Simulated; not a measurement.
# Te: what a guessed cell relaxes into, part 2 of 2

Aim: relax a trial structure of Te and see where it ends.

DFT PBE+D3(BJ), scalar-relativistic, plane waves, PAW. The steps go on from the part before.

### 4 Final relaxation

The end of the coarse run is the new start.

input.yaml

```yaml
crystal:
  lattice:
    - [4.8980769822, 0.0, 0.0]
    - [-2.4490384911, 4.2418590963, 0.0]
    - [0.0, 0.0, 36.49249408]
  atoms:
    - { symbol: Te, position: [0.6666666667, 0.3333333333, 0.2332370436] }
    - { symbol: Te, position: [0.3333333333, 0.6666666667, 0.2117158738] }
    - { symbol: Te, position: [0.6666666667, 0.3333333333, 0.3422237609] }
    - { symbol: Te, position: [0.3333333333, 0.6666666667, 0.3637449307] }
  periodic: [true, true, false]
basis:
  ecutwfc: 420
kpoints:
  mp_grid: { grid: [12, 12, 1] }
hamiltonian:
  xc: pbe
  dispersion: d3bj
scf:
  occupations: { method: gaussian, width: 0.1 }
output:
  forces: true
  stress: true
  eigenvalues: true
  write_density: true
  write_potential: true
  elf: true
  volumetric_format: npy
relax:
  adjacent_minimum: "off"
  f_tol: 0.01
  max_steps: 80
  cell: { stress_2d_tol: 0.02 }
```

Command:

```sh
$ dft run input.yaml --threads 1 --pin off --max-ram 2560MiB --backend cpu --events-out ev --progress --plain --runs-dir out
```

The program printed (excerpt; [...] marks lines left out):

```text
Warning: RAYON_NUM_THREADS=1 ignored (pool sized by the plan → 1); use --threads N
[...]
Pseudopotentials: kind: paw
Pseudopotential: Te, paw, valence charge 16, recommended cutoff 420 eV (normal), Te.paw
Functional definition: PBE
[...]
Crystal: 4 atoms, lattice volume = 758.203 Å³
Basis set: ecut = 420 eV, 14851 PW (Γ), exchange–correlation on 72×72×500 points (8 copies of the dense FFT grid, shifted against one another)
Bands: 39, of which v1, the nominal top of the filled ones, is band 32 counted from 1 (31 counted from 0)
Symmetry: 12 space group operations
Space group: P-6m2 (ITA 187), of the structure as read, at distance tolerance 9.1e-5 Å
k-points: 19 of 144 (time reversal used)
[...]
SCF iter   1: F=—  HF=-27919.486371 eV  |F-HF|=—  |Δ(HF+E_count)|=         —  Δρ=7.88e-4  dr2=1.66e-2  ethr=1.77e-3  ⟨swp⟩=15.8  Hψ=4586  notcnv=0
[...]
WARN: The output density's exchange-correlation potential varies sharply where the density is thin. Do not read a vacuum level from v_tot or v_xc, or from such a field of the output density. On a cell that repeats whose density bears no net charge and no dipole along the vacuum's axis use [...]
  atom   3  Te     0.00000000     0.00000000    -0.00685216
  atom   4  Te     0.00000000    -0.00000000     0.00491697
[...]
--- 2D stress c σ (N/m, compression-positive) ---
        0.007812       0.000000       0.000000
        0.000000       0.007812       0.000000
        0.000000       0.000000       0.000000
  P = ½ c Tr σ = 0.0078 N/m
--- Band table (eV; the first three rows and the last of 19) ---
[...]
  ° read free of the cell's end (the report's vacuum.weakly_bound_levels)
--- Relaxed structure (5 steps of the walk, 4 accepted, 1 SCFs on fresh bases) ---
  F+E_penalty+E_count = -27919.49774211 eV   max|allowed force component| = 6.852e-3 eV/Å   (the final SCF, on the basis selected at the relaxed cell)
  cell:  # Å, volume = 769.0276 Å³
    - [4.932917790241593, -1.3793559897804233e-34, 0.0]
    - [-2.4664588951207964, 4.272032121129416, 0.0]
    - [0.0, 0.0, 36.49249408]
  atoms:
    - { symbol: Te, position: [0.6666666666666666, 0.3333333333333333, 0.2324728572429055] }
    - { symbol: Te, position: [0.33333333333333326, 0.6666666666666666, 0.2123379726079304] }
    - { symbol: Te, position: [0.6666666666666666, 0.3333333333333333, 0.34298794725709447] }
    - { symbol: Te, position: [0.33333333333333326, 0.6666666666666666, 0.3631228318920696] }
```

Run time: 15 min. Hardware: 1 thread of Intel Xeon at 2.50GHz (Skylake/Cascade Lake), shared host; peak memory 0.97 GiB.

The steps of the relaxation:

```csv
step,energy from step 1 (eV/cell),largest force component (eV/Å),area (Å²)
1,0.0000,0.1209,20.777
2,0.0207,0.3276,21.094
3,-0.0083,0.0154,20.958
4,-0.0088,0.0205,21.031
5,-0.0090,0.0068,21.074
6,-0.0093,0.0069,21.074
```

Step 1 is the start. The plane-wave basis is chosen anew at step 6, where the geometry repeats and the energy can jump. Not accepted: step 2.

```csv
,before,after
a (Å),4.898,4.933
b (Å),4.898,4.933
γ (°),120.0,120.0
area (Å²/atom),5.19,5.27
thickness between outermost nuclei (Å),5.55,5.50
shortest distance (Å),2.935,2.941
layer group,p-6m2 (No. 78),p-6m2 (No. 78)
```

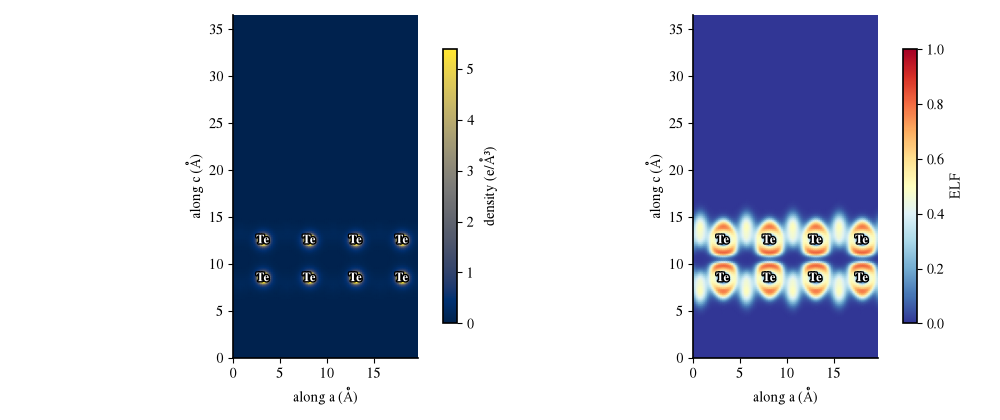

Density (left) and ELF (right) in a lattice plane of the grid's cell (edges 4.93 and 36.49 Å, at 0.333 of the third edge), which holds Te. Only atoms in the plane are labelled; the density scale stops at 5.38 e/Å³. Both are smooth fields of the valence electrons: close to the nuclei they are not physical.

Maxima of ELF outside the ion cores: 0.89 beside Te, off the lines to its neighbours, 1.5 Å from Te.

### 5 Variant: ecutwfc 14.7 Ry, eigensolver.kind davidson

input.yaml

```yaml
crystal:
  lattice:
    - [4.9329177902, 0.0, 0.0]
    - [-2.4664588951, 4.2720321211, 0.0]
    - [0.0, 0.0, 36.49249408]
  atoms:
    - { symbol: Te, position: [0.6666666667, 0.3333333333, 0.2324728572] }
    - { symbol: Te, position: [0.3333333333, 0.6666666667, 0.2123379726] }
    - { symbol: Te, position: [0.6666666667, 0.3333333333, 0.3429879473] }
    - { symbol: Te, position: [0.3333333333, 0.6666666667, 0.3631228319] }
  periodic: [true, true, false]
basis:
  ecutwfc: "14.7 Ry"
kpoints:
  mp_grid: { grid: [12, 12, 1] }
hamiltonian:
  xc: pbe
  dispersion: d3bj
scf:
  occupations: { method: gaussian, width: 0.1 }
  eigensolver: { kind: davidson }
output:
  forces: true
  eigenvalues: true
  stress: true
```

Command:

```sh
$ dft run input.yaml --threads 1 --pin off --max-ram 2560MiB --backend cpu --events-out ev --progress --plain --runs-dir out
```

The program printed (excerpt; [...] marks lines left out):

```text
Warning: basis.ecutwfc = 200.00368890801178 eV is below the records' recommended 420 eV, and the density's cutoff is lower with it unless basis.ecutrho_ratio is high enough to keep the records' density cutoff: compare with a run at a higher cutoff
Warning: RAYON_NUM_THREADS=1 ignored (pool sized by the plan → 1); use --threads N
[...]
[... 3 set-up lines as earlier in the session ...]
[...]
Crystal: 4 atoms, lattice volume = 769.028 Å³
Basis set: ecut = 200.00368890801178 eV, 4945 PW (Γ), exchange–correlation on 48×48×360 points (8 copies of the dense FFT grid, shifted against one another)
Bands: 39, of which v1, the nominal top of the filled ones, is band 32 counted from 1 (31 counted from 0)
[... 1 set-up line as earlier in the session ...]
Space group: P-6m2 (ITA 187), of the structure as read, at distance tolerance 9.2e-5 Å
k-points: 19 of 144 (time reversal used)
[...]
SCF iter   1: F=—  HF=-27891.443329 eV  |F-HF|=—  |Δ(HF+E_count)|=         —  Δρ=2.17e-2  dr2=1.74e0  ethr=1.77e-3  ⟨swp⟩=16.6  Hψ=3337  notcnv=1
[...]
SCF iter   8: F=-27889.187798 eV  HF=-27889.187798 eV  |F-HF|=8.68e-9  |Δ(HF+E_count)|=   5.27e-7  Δρ=8.19e-7  dr2=1.64e-8  ethr=3.08e-10  ⟨swp⟩=3.8  Hψ=1966  notcnv=0
[...]
SCF converged after 8 iterations
Free energy (F): -27889.187798 eV
[...]
E sigma→0 (E₀):  -27889.184594 eV
Entropy (-TS):   -0.006408 eV (-1.602 meV/atom)
Fermi energy:    -4.961286 eV
[...]
--- Forces (eV/Å), atoms counted from 1 ---
  atom   1  Te     0.00000000    -0.00000000    -0.15138348
  atom   2  Te     0.00000000     0.00000000     0.21557981
  atom   3  Te     0.00000000    -0.00000000     0.15138348
  atom   4  Te     0.00000000     0.00000000    -0.21557981
[...]
--- 2D stress c σ (N/m, compression-positive) ---
       -1.699824       0.000000       0.000000
       -0.000000      -1.699824       0.000000
        0.000000       0.000000       0.000000
  P = ½ c Tr σ = -1.6998 N/m
--- Band table (eV; the first three rows and the last of 19) ---
[...]
  ° read free of the cell's end (the report's vacuum.weakly_bound_levels)
```

Wall time 56 s (1 thread of Intel Xeon at 2.50GHz (Skylake/Cascade Lake), shared host); peak memory 0.46 GiB.

```csv
run,ending,energy change,gap (eV),force (eV/Å),cycles,time
step 4,converged,0,0.00,0.01,-,15 min
variant,converged,+7.58 eV/atom,0.00,0.22,8,56 s
```

Changing the cutoff and solver moves the energy by +7.58 eV/atom, and the largest force goes from 0.01 to 0.22 eV/Å. The lower cutoff gives the higher energy: the smaller basis describes the state less well. The log warns that the cutoff is under what these potentials recommend, so the shift is basis error. The variant is not converged in its settings.

### 6 What came out

The summary covers parts 1 to 2. Changes of volume or cell count from the first structure of part 1.

```
                              quantity                                 value
symmetry at the end (tolerance 0.05 Å)            layer group p-6m2 (No. 78)
                          relaxed cell  a = 4.933 Å, b = 4.933 Å, γ = 120.0°
                                  area                          5.27 Å²/atom
    thickness between outermost nuclei                                5.50 Å
        energy over the standard state                         +0.52 eV/atom
                       gap on the mesh                          none (metal)
```

**Reading.** The layer group p-6m2 (No. 78) is kept, and the area per atom grows by 22.8 % from the first guess. It lies above the element's standard state, so it is metastable at best. No finished test with a distortion of lower symmetry is shown, so the end may be a saddle point. Spin-orbit coupling is left out for Te.
